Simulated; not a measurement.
Run report: C₂H₁₁AlOSi, single-point calculation

The run: single-point calculation of C₂H₁₁AlOSi. Method and program: RHF/STO-3G.

The geometry is the product side of a reaction. The reaction was set up to form Al1–Si6 and O2–H5 and to break Al1–O2 and H5–Si6 (atoms counted from 1 in the order of the input); sticks are drawn by distance alone. The geometry comes from this level: PBE0-D4/def2-TZVP.

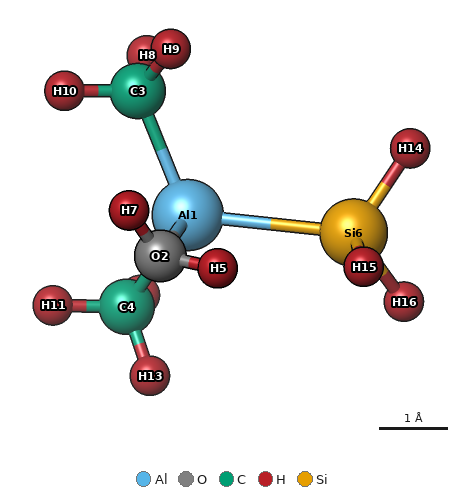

Fig. 1: The structure (ball-and-stick view, seen at an oblique angle; atoms are numbered from 1 in the order of the input). Sticks mark near contacts.

## The input
```yaml
crystal:
  periodic: [false, false, false]
  atoms:
    - {symbol: Al, position_ang: [-0.258650, -0.150300, 0.131983]}
    - {symbol: O, position_ang: [1.365926, 0.737761, 1.003770]}
    - {symbol: C, position_ang: [-1.566854, 1.295301, 0.425734]}
    - {symbol: C, position_ang: [-0.433755, -1.840865, 1.110720]}
    - {symbol: H, position_ang: [2.040663, 0.861516, 0.320815]}
    - {symbol: Si, position_ang: [0.896837, -0.200282, -2.068777]}
    - {symbol: H, position_ang: [1.168253, 1.602757, 1.379851]}
    - {symbol: H, position_ang: [-2.539881, 1.021218, 0.003643]}
    - {symbol: H, position_ang: [-1.284212, 2.242104, -0.046875]}
    - {symbol: H, position_ang: [-1.740952, 1.490620, 1.490661]}
    - {symbol: H, position_ang: [-0.670524, -1.680462, 2.167807]}
    - {symbol: H, position_ang: [-1.241848, -2.450895, 0.692242]}
    - {symbol: H, position_ang: [0.475944, -2.447072, 1.063204]}
    - {symbol: H, position_ang: [0.328571, 0.649656, -3.158880]}
    - {symbol: H, position_ang: [2.270302, 0.399380, -1.834535]}
    - {symbol: H, position_ang: [1.190281, -1.530435, -2.681362]}
basis:
  gaussian: {orbitals: STO-3G}
hamiltonian: {xc: hf}
```

Launched with:
```bash
dft run in.yaml --threads 8 --pin off --events-out ev --progress --plain --max-ram 19148MiB
```

## What the program printed
```
Functional definition: HF
  name "HF"
  cite "Fock, Z. Phys. 61, 126 (1930) doi:10.1007/BF01340294"
  parent pbe
  exchange = exact_x
  correlation = 0
548 factors; integrals over basis functions are off by at most 6.7e-5 eV
mean field evaluation 1: about -18494.6204 eV, gradient 1.8e1 eV
mean field evaluation 2: about -18494.7528 eV, gradient 1.8e1 eV
mean field evaluation 4: about -18496.1633 eV, gradient 1.2e0 eV
mean field evaluation 8: about -18496.1689 eV, gradient 7.7e-6 eV
mean field -18496.16886068 eV, -679.7216684766 hartree, gradient 5.8e-5 eV, S^2 0.000000; 0 other end points of the search recorded, 0 dependent functions left out
reference -18496.16886068 eV, -679.7216684766 hartree; 29, 29 occupied and 15, 15 virtual orbitals, 548 factors
Total energy: -18496.16886068 eV, -679.7216684766 hartree
```

## Results in brief

- outcome: converged
- total energy: −18496.1689 eV
- SCF solution under orbital rotations: stable
- hardware: 8 threads of Arm Neoverse V2, 23 GiB of memory available, shared host
- peak memory: 0.68 GiB

Time and hardware: the run behind this (16 atoms in its input) took 0.1 s (wall time) on 8 threads of Arm Neoverse V2. The machine was shared with other jobs. The program was a development build.
